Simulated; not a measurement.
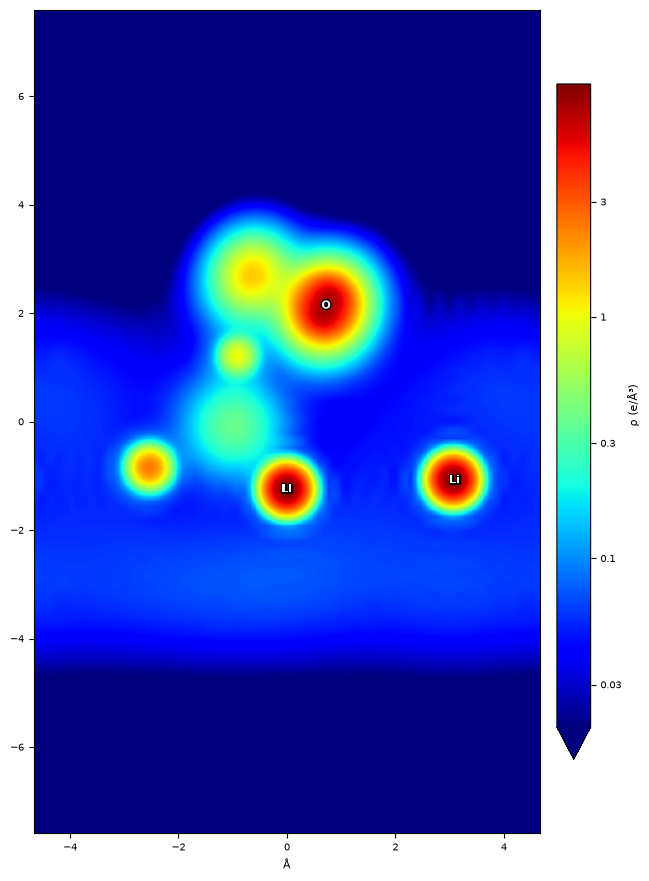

The picture shows: Li$_{9}$O (slab). Valence pseudo-density on the (010) plane of the calculation cell, a cut from vacuum to vacuum.

Computed without spin polarisation.

Computed with DFT PBE+D3(BJ), scalar-relativistic, plane waves, PAW.

What does the map show?

- The plane passes through Li and O nuclei.
- Atoms just off the plane (Li, 0.4 Å away and O, 0.7 Å away) can leave unmarked features too.
- The density dies away to nearly zero in the vacuum.

Does the calculation make it a metal, or give it a gap?

It is metallic or semimetallic at this level of theory: no gap opens.

Timing: the PBE+D3(BJ) single point behind this took 28 s of wall time on 4 threads of Intel Xeon Platinum 8259CL (Skylake/Cascade Lake). Shared host; development build.
